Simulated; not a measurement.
**Al₂H₃ (doublet): correlated methods under varied settings at a displaced geometry (v2)**

What do other methods and options give for Al₂H₃ (doublet) at this geometry, and how long do they take?

Program: an electronic-structure code, Gaussian basis. Level of theory: the settings change from run to run. These are calculated values, not measurements.

24 further runs of the same task are left out: 2 for a known fault of the program, 8 that didn't finish, 14 set aside as unsound or not needed.

## 1. What is computed

The geometry is a PBE0/def2-TZVP stationary point (not a proven minimum) with its atoms shifted at random (size 0.100 Å).

5 atoms, charge 0, spin multiplicity 2.

Atoms are counted from 1 here; the program's logs count them from 0.

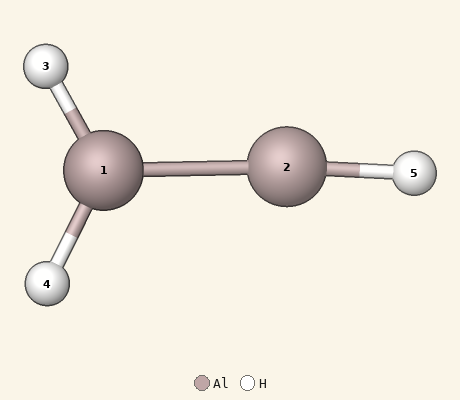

The structure; aluminium light grey, hydrogen white; atoms are numbered from 1 in the order of the file.

## 2. BCCD(T) on UHF/cc-pVDZ

Input file in.yaml:

```yaml
crystal:
  periodic: [false, false, false]
  atoms:
    - {symbol: Al, position_ang: [0.081629, -0.000395, 1.203523]}
    - {symbol: Al, position_ang: [-0.083246, 0.007979, -1.240407]}
    - {symbol: H, position_ang: [-0.006625, 1.379732, 1.945897]}
    - {symbol: H, position_ang: [0.076483, -1.483891, 1.964111]}
    - {symbol: H, position_ang: [-0.026575, -0.098848, -2.922654]}
basis:
  gaussian: {orbitals: cc-pVDZ}
magnetization: {spin_polarized: true, initial_magnetization: 1}
correlation: {method: bccd_t, electrons: outside_noble_gas}
```

The run is started by

```bash
dft run in.yaml --threads 1 --pin off --events-out ev --progress --plain --max-ram 2393MiB
```

Output, cut to the lines that bear on the results:

```text
Functional definition: HF
  name "HF"
  cite "Fock, Z. Phys. 61, 126 (1930) doi:10.1007/BF01340294"
  parent pbe
[...]
490 factors; integrals over basis functions are off by at most 9.8e-4 eV
[...]
mean field -13211.50729732 eV, -485.5139380951 hartree, gradient 2.2e-6 eV, S^2 0.765234; 7 other end points of the search recorded, 0 dependent functions left out
determinant -13211.50729732 eV, -485.5139380951 hartree, with singles and doubles -13215.70628450 eV, -485.6682480280 hartree
determinant -13210.81669491 eV, -485.4885589249 hartree, with singles and doubles -13214.96619412 eV, -485.6410502081 hartree
determinant -13208.65508845 eV, -485.4091213524 hartree, with singles and doubles -13213.04088767 eV, -485.5702965011 hartree
determinant -13208.38507747 eV, -485.3991986322 hartree, with singles and doubles -13212.92118861 eV, -485.5658976419 hartree
10 core orbitals not correlated: weight in the atoms' cores, before any rotation towards them, 1.000 or more for the frozen orbitals, at most 0.000 for the correlated occupied ones
reference -13211.50729732 eV, -485.5139380951 hartree; 5, 4 occupied and 36, 37 virtual orbitals, 490 factors
second order -3.17981311 eV of doubles, -0.00000000 eV of singles
cycle   1  -4.19648895 eV  change    2.5e-3 eV  update   4.3e-3
[...]
cycle  12  -4.19477625 eV  change   -4.4e-6 eV  update   5.4e-6
perturbative correction -0.11164756 eV, -0.0041029720 hartree
Total energy: -13215.81372113 eV, -485.6721962512 hartree
```

Run time: 2.6 s. Hardware: 1 thread of Arm Neoverse V2, shared host.

From the report: ⟨S²⟩ of the determinant 0.765 (pure doublet: 0.75); correlation -4.3064 eV; largest double amplitude 0.06.

## 3. NEVPT2(9,7)/6-31G

in.yaml: that of step 2 with these lines changed.

```diff
@@ -9,4 +9,4 @@
 basis:
-  gaussian: {orbitals: cc-pVDZ}
-magnetization: {spin_polarized: true, initial_magnetization: 1}
-correlation: {method: bccd_t, electrons: outside_noble_gas}
+  gaussian: {orbitals: 6-31G}
+magnetization: {spin_polarized: false, initial_magnetization: 1}
+correlation: {method: sc_nevpt2, electrons: all, active_space: {window: {electrons: 9, orbitals: 7}, states: [{multiplicity: 2, weights: [0.5, 1, 1]}, {multiplicity: 4, weights: [1]}], root: 0}}
```

Same command.

Output, cut to the lines that bear on the results:

```text
Functional definition: HF
  name "HF"
  cite "Fock, Z. Phys. 61, 126 (1930) doi:10.1007/BF01340294"
  parent pbe
[...]
661 factors; integrals over basis functions are off by at most 1.2e-7 eV
[...]
mean field -13209.68766524 eV, -485.4470678497 hartree, gradient 1.4e-6 eV, S^2 0.750000; 4 other end points of the search recorded, 0 dependent functions left out
reference -13209.68766524 eV, -485.4470678497 hartree; 15, 14 occupied and 17, 18 virtual orbitals, 661 factors
state -13210.00463715 eV, -485.4587163527 hartree
state -13209.40125154 eV, -485.4365423403 hartree
state -13207.08759335 eV, -485.3515169702 hartree
state -13210.00463715 eV, -485.4587163527 hartree; corrected -13211.65579459 eV, -485.5193952693 hartree
state -13209.40125154 eV, -485.4365423403 hartree; corrected -13210.90109232 eV, -485.4916604723 hartree
state -13207.08759335 eV, -485.3515169702 hartree; corrected -13208.82839939 eV, -485.4154904123 hartree
state -13206.78340345 eV, -485.3403381973 hartree
state -13206.78340345 eV, -485.3403381973 hartree; corrected -13208.33902923 eV, -485.3975063905 hartree
Total energy: -13211.65579459 eV, -485.5193952693 hartree
```

Run time: 2.4 s. Hardware: 1 thread of Arm Neoverse V2, shared host.

From the report: 735 determinants; active occupations (of the averaged states) 2.00, 2.00, 1.97, 1.70, 0.59, 0.45, 0.30.

## 4. CCSD on UHF/6-31++G**

Input file in.yaml:

```yaml
crystal:
  periodic: [false, false, false]
  atoms:
    - {symbol: Al, position_ang: [0.081629, -0.000395, 1.203523]}
    - {symbol: Al, position_ang: [-0.083246, 0.007979, -1.240407]}
    - {symbol: H, position_ang: [-0.006625, 1.379732, 1.945897]}
    - {symbol: H, position_ang: [0.076483, -1.483891, 1.964111]}
    - {symbol: H, position_ang: [-0.026575, -0.098848, -2.922654]}
basis:
  gaussian: {orbitals: "6-31++G**"}
magnetization: {spin_polarized: true, initial_magnetization: 1}
correlation: {method: ccsd, electrons: outside_noble_gas}
```

Launched as before.

Output, cut to the lines that bear on the results:

```text
Functional definition: HF
  name "HF"
  cite "Fock, Z. Phys. 61, 126 (1930) doi:10.1007/BF01340294"
  parent pbe
[...]
533 factors; integrals over basis functions are off by at most 1.5e-3 eV
[...]
mean field -13210.73456221 eV, -485.4855406039 hartree, gradient 2.7e-6 eV, S^2 0.764437; 7 other end points of the search recorded, 0 dependent functions left out
determinant -13210.73456221 eV, -485.4855406039 hartree, with singles and doubles -13214.66416051 eV, -485.6299506778 hartree
determinant -13210.09277287 eV, -485.4619552805 hartree, with singles and doubles -13213.95382478 eV, -485.6038463212 hartree
determinant -13208.17722259 eV, -485.3915601061 hartree, with singles and doubles -13212.26410089 eV, -485.5417501134 hartree
determinant -13207.71949411 eV, -485.3747388948 hartree, with singles and doubles -13211.94757643 eV, -485.5301180541 hartree
10 core orbitals not correlated: weight in the atoms' cores, before any rotation towards them, 1.000 or more for the frozen orbitals, at most 0.000 for the correlated occupied ones
reference -13210.73456221 eV, -485.4855406039 hartree; 5, 4 occupied and 49, 50 virtual orbitals, 533 factors
second order -3.00544536 eV of doubles, -0.00000000 eV of singles
cycle   1  -3.89154870 eV  change   -1.5e-1 eV  update   1.9e-2
[...]
cycle  12  -3.90203179 eV  change   -1.3e-6 eV  update   9.8e-6
Total energy: -13214.63659400 eV, -485.6289376272 hartree
```

Wall time 3.1 s (1 thread of Arm Neoverse V2, shared host).

From the report: ⟨S²⟩ of the determinant 0.764 (pure doublet: 0.75); correlation -3.9020 eV; T1 0.021; largest double amplitude 0.04.

## 5. CASSCF(3,2)/def2-SVP

in.yaml: that of step 4 with these lines changed.

```diff
@@ -9,4 +9,5 @@
 basis:
-  gaussian: {orbitals: "6-31++G**"}
-magnetization: {spin_polarized: true, initial_magnetization: 1}
-correlation: {method: ccsd, electrons: outside_noble_gas}
+  gaussian: {orbitals: def2-SVP}
+magnetization: {spin_polarized: false, initial_magnetization: 1}
+correlation: {active_space: {window: {electrons: 3, orbitals: 2}}}
+output: {forces: true}
```

The command is unchanged.

Output, cut to the lines that bear on the results:

```text
Functional definition: HF
  name "HF"
  cite "Fock, Z. Phys. 61, 126 (1930) doi:10.1007/BF01340294"
  parent pbe
[...]
474 factors; integrals over basis functions are off by at most 1.1e-3 eV
[...]
mean field -13207.11295341 eV, -485.3524489352 hartree, gradient 1.7e-6 eV, S^2 0.750000; 4 other end points of the search recorded, 0 dependent functions left out
reference -13207.11295341 eV, -485.3524489352 hartree; 15, 14 occupied and 36, 37 virtual orbitals, 474 factors
state -13207.11295341 eV, -485.3524489351 hartree
[...]
Total energy: -13207.11295341 eV, -485.3524489351 hartree
Atom 0 at     0.081629    -0.000395     1.203523 Å, force    -0.016052    -0.976742     0.543791 eV/Å
Atom 1 at    -0.083246     0.007979    -1.240407 Å, force    -0.059875    -0.206795    -1.540036 eV/Å
Atom 2 at    -0.006625     1.379732     1.945897 Å, force     0.031898     0.083143     0.144529 eV/Å
Atom 3 at     0.076483    -1.483891     1.964111 Å, force     0.023448     0.960818    -0.447108 eV/Å
Atom 4 at    -0.026575    -0.098848    -2.922654 Å, force     0.020582     0.139577     1.298823 eV/Å
Dipole moment:     0.041370     0.066593    -0.211226 e Å
```

Wall time 1.3 s (1 thread of Arm Neoverse V2, shared host).

From the report: 2 determinants; active occupations 2.00, 1.00. With so small a space the active step adds no correlation: the energy is the mean field's.

## 6. CASCI(5,7)/STO-3G

in.yaml: that of step 5 with these lines changed.

```diff
@@ -9,5 +9,4 @@
 basis:
-  gaussian: {orbitals: def2-SVP}
+  gaussian: {orbitals: STO-3G}
 magnetization: {spin_polarized: false, initial_magnetization: 1}
-correlation: {active_space: {window: {electrons: 3, orbitals: 2}}}
-output: {forces: true}
+correlation: {active_space: {window: {electrons: 5, orbitals: 7}, fixed_orbitals: true}}
```

Launched as before.

Output:

```text
Functional definition: HF
  name "HF"
  cite "Fock, Z. Phys. 61, 126 (1930) doi:10.1007/BF01340294"
  parent pbe
  exchange = exact_x
  correlation = 0
222 factors; integrals over basis functions are off by at most 9.4e-5 eV
mean field evaluation 1: about -13047.1515 eV, gradient 1.6e1 eV
mean field evaluation 2: about -13047.1685 eV, gradient 1.6e1 eV
mean field evaluation 4: about -13049.6124 eV, gradient 2.1e0 eV
mean field evaluation 8: about -13050.1043 eV, gradient 3.8e-1 eV
mean field evaluation 16: about -13049.7765 eV, gradient 1.8e0 eV
mean field -13050.10473511 eV, -479.5825033365 hartree, gradient 2.0e-6 eV, S^2 0.750000; 4 other end points of the search recorded, 0 dependent functions left out
reference -13050.10473511 eV, -479.5825033365 hartree; 15, 14 occupied and 6, 7 virtual orbitals, 222 factors
state -13050.73273931 eV, -479.6055820651 hartree
Total energy: -13050.73273931 eV, -479.6055820651 hartree
```

Wall time 0.15 s (1 thread of Arm Neoverse V2, shared host).

From the report: 735 determinants; active occupations 1.98, 1.97, 0.99, 0.03, 0.01, 0.01, 0.00.

## 7. CCSDT(Q)/B on ROHF/6-31G

in.yaml: that of step 6 with these lines changed.

```diff
@@ -9,4 +9,4 @@
 basis:
-  gaussian: {orbitals: STO-3G}
+  gaussian: {orbitals: 6-31G}
 magnetization: {spin_polarized: false, initial_magnetization: 1}
-correlation: {active_space: {window: {electrons: 5, orbitals: 7}, fixed_orbitals: true}}
+correlation: {method: ccsdt_q_b, electrons: outside_noble_gas}
```

The command is unchanged.

Output, cut to the lines that bear on the results:

```text
Functional definition: HF
  name "HF"
  cite "Fock, Z. Phys. 61, 126 (1930) doi:10.1007/BF01340294"
  parent pbe
[...]
661 factors; integrals over basis functions are off by at most 1.2e-7 eV
[...]
mean field -13209.68766524 eV, -485.4470678497 hartree, gradient 1.4e-6 eV, S^2 0.750000; 7 other end points of the search recorded, 0 dependent functions left out
[...]
determinant -13209.68766524 eV, -485.4470678497 hartree, with singles and doubles -13212.25237315 eV, -485.5413191268 hartree
determinant -13209.00919681 eV, -485.4221345949 hartree, with singles and doubles -13211.46348272 eV, -485.5123279384 hartree
determinant -13206.83075848 eV, -485.3420784626 hartree, with singles and doubles -13209.63807124 eV, -485.4452453036 hartree
determinant -13206.72384707 eV, -485.3381495409 hartree, with singles and doubles -13209.55649114 eV, -485.4422472905 hartree
10 core orbitals not correlated: weight in the atoms' cores, before any rotation towards them, 1.000 or more for the frozen orbitals, at most 0.000 for the correlated occupied ones
reference -13209.68766524 eV, -485.4470678497 hartree; 5, 4 occupied and 17, 18 virtual orbitals, 661 factors
second order -1.77011932 eV of doubles, -0.01481880 eV of singles
cycle   1  -2.27258869 eV  change   -4.9e-1 eV  update   7.5e-2
[...]
cycle  19  -2.64277497 eV  change   -5.6e-7 eV  update   3.5e-7
perturbative correction -0.00250453 eV, -0.0000920398 hartree
Total energy: -13212.33294474 eV, -485.5442800784 hartree
```

It took 2.8 s on 1 thread of Arm Neoverse V2, shared host.

From the report: correlation -2.6453 eV; T1 0.025; largest double amplitude 0.06.

## 8. CCSD on ROHF/def2-SVP

in.yaml: that of step 7 with these lines changed.

```diff
@@ -9,4 +9,4 @@
 basis:
-  gaussian: {orbitals: 6-31G}
+  gaussian: {orbitals: def2-SVP}
 magnetization: {spin_polarized: false, initial_magnetization: 1}
-correlation: {method: ccsdt_q_b, electrons: outside_noble_gas}
+correlation: {method: ccsd, electrons: outside_noble_gas}
```

Launched as before.

Output, cut to the lines that bear on the results:

```text
Functional definition: HF
  name "HF"
  cite "Fock, Z. Phys. 61, 126 (1930) doi:10.1007/BF01340294"
  parent pbe
[...]
474 factors; integrals over basis functions are off by at most 1.1e-3 eV
[...]
mean field -13207.11295341 eV, -485.3524489352 hartree, gradient 1.7e-6 eV, S^2 0.750000; 7 other end points of the search recorded, 0 dependent functions left out
[...]
determinant -13207.11295341 eV, -485.3524489352 hartree, with singles and doubles -13211.25201758 eV, -485.5045567380 hartree
determinant -13206.42914450 eV, -485.3273194210 hartree, with singles and doubles -13210.53112846 eV, -485.4780645513 hartree
determinant -13204.28922480 eV, -485.2486788227 hartree, with singles and doubles -13208.69157016 eV, -485.4104620308 hartree
determinant -13204.00013206 eV, -485.2380548606 hartree, with singles and doubles -13208.45475108 eV, -485.4017590899 hartree
10 core orbitals not correlated: weight in the atoms' cores, before any rotation towards them, 1.000 or more for the frozen orbitals, at most 0.000 for the correlated occupied ones
reference -13207.11295341 eV, -485.3524489352 hartree; 5, 4 occupied and 36, 37 virtual orbitals, 474 factors
second order -3.15762265 eV of doubles, -0.03002157 eV of singles
cycle   1  -4.13898274 eV  change    8.1e-5 eV  update   8.8e-4
[...]
cycle   9  -4.13904818 eV  change    4.9e-6 eV  update   7.3e-6
Total energy: -13211.25200159 eV, -485.5045561501 hartree
```

It took 2 s on 1 thread of Arm Neoverse V2, shared host.

From the report: correlation -4.1390 eV; T1 0.020; largest double amplitude 0.05.

## 9. BCCD on ROHF/def2-SVP

in.yaml: that of step 8 with these lines changed.

```diff
@@ -11,2 +11,6 @@
 magnetization: {spin_polarized: false, initial_magnetization: 1}
-correlation: {method: ccsd, electrons: outside_noble_gas}
+hamiltonian: {pseudopotentials: {relativity: scalar}}
+correlation: {method: bccd, electrons: outside_noble_gas}
+accuracy: high
+scf: {lower_state_search: light}
+output: {forces: true}
```

Same command.

Output, cut to the lines that bear on the results:

```text
Functional definition: HF
  name "HF"
  cite "Fock, Z. Phys. 61, 126 (1930) doi:10.1007/BF01340294"
  parent pbe
[...]
954 factors; integrals over basis functions are off by at most 7.3e-9 eV
[...]
mean field -13228.68789668 eV, -486.1453134762 hartree, gradient 8.3e-8 eV, S^2 0.750000; 7 other end points of the search recorded, 0 dependent functions left out
[...]
determinant -13228.68789668 eV, -486.1453134762 hartree, with singles and doubles -13232.83061763 eV, -486.2975556631 hartree
determinant -13228.00409304 eV, -486.1201841560 hartree, with singles and doubles -13232.10922788 eV, -486.2710450787 hartree
determinant -13225.87672336 eV, -486.0420047622 hartree, with singles and doubles -13230.28215865 eV, -486.2039015229 hartree
determinant -13225.57901565 eV, -486.0310642056 hartree, with singles and doubles -13230.03750246 eV, -486.1949105740 hartree
[...]
reference -13228.68789668 eV, -486.1453134762 hartree; 5, 4 occupied and 36, 37 virtual orbitals, 954 factors
second order -3.16064880 eV of doubles, -0.03004190 eV of singles
cycle   1  -4.14177499 eV  change    9.5e-4 eV  update   4.0e-3
[...]
cycle  29  -4.14007049 eV  change   1.4e-10 eV  update  6.4e-10
[...]
Total energy: -13232.82796717 eV, -486.2974582606 hartree
Relativity: scalar
Atom 0 at     0.081629    -0.000395     1.203523 Å, force    -0.003580    -0.939389     0.432850 eV/Å
Atom 1 at    -0.083246     0.007979    -1.240407 Å, force    -0.055517    -0.180383    -1.236866 eV/Å
Atom 2 at    -0.006625     1.379732     1.945897 Å, force     0.021390     0.089496     0.098610 eV/Å
Atom 3 at     0.076483    -1.483891     1.964111 Å, force     0.015379     0.909014    -0.463551 eV/Å
Atom 4 at    -0.026575    -0.098848    -2.922654 Å, force     0.022328     0.121261     1.168957 eV/Å
Dipole moment:     0.027735     0.054821    -0.239726 e Å
```

It took 11 s on 1 thread of Arm Neoverse V2, shared host; peak memory 0.3 GiB.

From the report: correlation -4.1401 eV; largest double amplitude 0.05.

## 10. CCSDT on UHF/cc-pVDZ

Input file in.yaml:

```yaml
crystal:
  periodic: [false, false, false]
  atoms:
    - {symbol: Al, position_ang: [0.081629, -0.000395, 1.203523]}
    - {symbol: Al, position_ang: [-0.083246, 0.007979, -1.240407]}
    - {symbol: H, position_ang: [-0.006625, 1.379732, 1.945897]}
    - {symbol: H, position_ang: [0.076483, -1.483891, 1.964111]}
    - {symbol: H, position_ang: [-0.026575, -0.098848, -2.922654]}
basis:
  gaussian: {orbitals: cc-pVDZ}
magnetization: {spin_polarized: true, initial_magnetization: 1}
correlation: {method: ccsdt, electrons: outside_noble_gas, diis_vectors: 4}
```

The command is unchanged.

Output, cut to the lines that bear on the results:

```text
Functional definition: HF
  name "HF"
  cite "Fock, Z. Phys. 61, 126 (1930) doi:10.1007/BF01340294"
  parent pbe
[...]
951 factors; integrals over basis functions are off by at most 1.7e-7 eV
[...]
mean field -13211.50734117 eV, -485.5139397068 hartree, gradient 2.2e-6 eV, S^2 0.765234; 7 other end points of the search recorded, 0 dependent functions left out
determinant -13211.50734117 eV, -485.5139397068 hartree, with singles and doubles -13215.70632520 eV, -485.6682495238 hartree
determinant -13210.81673710 eV, -485.4885604752 hartree, with singles and doubles -13214.96623488 eV, -485.6410517061 hartree
determinant -13208.65513791 eV, -485.4091231702 hartree, with singles and doubles -13213.04094525 eV, -485.5702986171 hartree
determinant -13208.38511076 eV, -485.3991998554 hartree, with singles and doubles -13212.92119144 eV, -485.5658977457 hartree
10 core orbitals not correlated: weight in the atoms' cores, before any rotation towards them, 1.000 or more for the frozen orbitals, at most 0.000 for the correlated occupied ones
reference -13211.50734117 eV, -485.5139397068 hartree; 5, 4 occupied and 36, 37 virtual orbitals, 951 factors
second order -3.17986523 eV of doubles, -0.00000000 eV of singles
cycle   1  -3.88323497 eV  change   -7.0e-1 eV  update   8.2e-2
[...]
cycle  26  -4.34068751 eV  change    3.4e-7 eV  update   8.6e-7
Total energy: -13215.84802869 eV, -485.6734570307 hartree
```

Run time: 25 s. Hardware: 1 thread of Arm Neoverse V2, shared host.

From the report: ⟨S²⟩ of the determinant 0.765 (pure doublet: 0.75); correlation -4.3407 eV; T1 0.023; largest double amplitude 0.06.

## 11. The runs in one table

Where basis and cores are those of an earlier UCCSDT(Q)/cc-pVDZ run (-13215.8530 eV), and the state is the same kind, the miss against it is given.

| level | correlated | functions | energy (eV) | from UCCSDT(Q) (meV) | time |
| --- | --- | --- | --- | --- | --- |
| BCCD(T) on UHF/cc-pVDZ | outside noble gas | 51 | -13215.8137 | 39.3 | 2.6 s |
| NEVPT2(9,7)/6-31G (lowest root of an average) | all | 32 | -13211.6558 |  | 2.4 s |
| CCSD on UHF/6-31++G** | outside noble gas | 64 | -13214.6366 |  | 3.1 s |
| CASSCF(3,2)/def2-SVP |  | 51 | -13207.1130 |  | 1.3 s |
| CASCI(5,7)/STO-3G |  | 21 | -13050.7327 |  | 0.15 s |
| CCSDT(Q)/B on ROHF/6-31G | outside noble gas | 32 | -13212.3329 |  | 2.8 s |
| CCSD on ROHF/def2-SVP | outside noble gas | 51 | -13211.2520 |  | 2 s |
| BCCD on ROHF/def2-SVP (relativity set) | outside noble gas | 51 | -13232.8280 |  | 11 s |
| CCSDT on UHF/cc-pVDZ | outside noble gas | 51 | -13215.8480 | 5.0 | 25 s |

## 12. Outcome

| quantity | value |
| --- | --- |
| runs | 9 |
| quickest | CASCI(5,7)/STO-3G, 0.15 s |
| slowest | CCSDT on UHF/cc-pVDZ, 25 s |

**Reading.** Total energies in different bases, with other cores or another treatment of relativity can't be set against each other. CCSDT on UHF/cc-pVDZ took 164 times as long as CASCI(5,7)/STO-3G; the jobs differ in more than the method. Among the correlated runs with a miss given, it spans +5 to +39 meV.
